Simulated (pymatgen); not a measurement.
# Reading strain from powder lines: MnBiO₃

MnBiO₃ (space group Pnma, No. 62), with a = 5.737 Å, b = 7.757 Å and c = 5.603 Å (computed by DFT). Kinematic patterns for Mo Kα radiation (0.7107 Å), computed for this cell and for copies with all axes scaled by −2.0 % and +2.0 %.

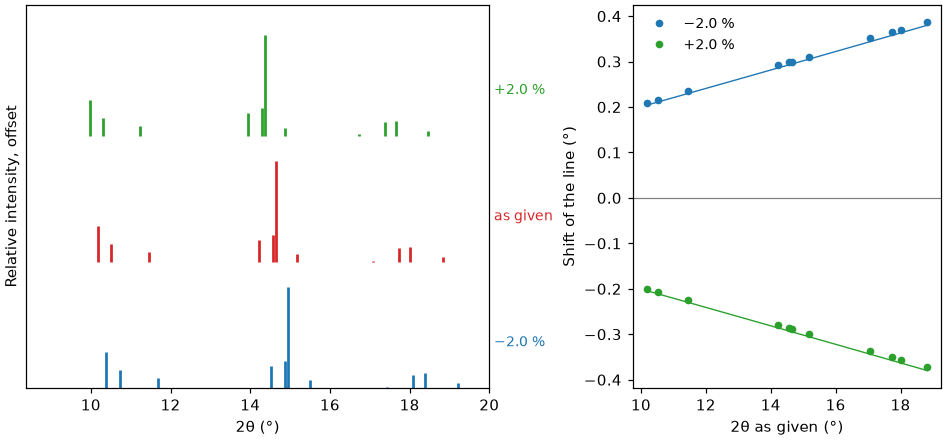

When every axis shrinks by 2.0 %, (101) at 10.17° moves by 0.21° and (131) at 18.83° by 0.39°. Differentiating Bragg's law gives Δ(2θ) = −2 tan θ · Δd/d (the curves on the right), so the same strain shifts lines at high angles most. That's why lattice constants are best taken from them. The run says nothing on whether this crystal structure is the stable one.

Measured cost of the runs behind these results (pymatgen, X-ray powder pattern, MnBiO3): 3 runs, 1.5 s each, on 1 thread of Arm Neoverse V1, shared host.
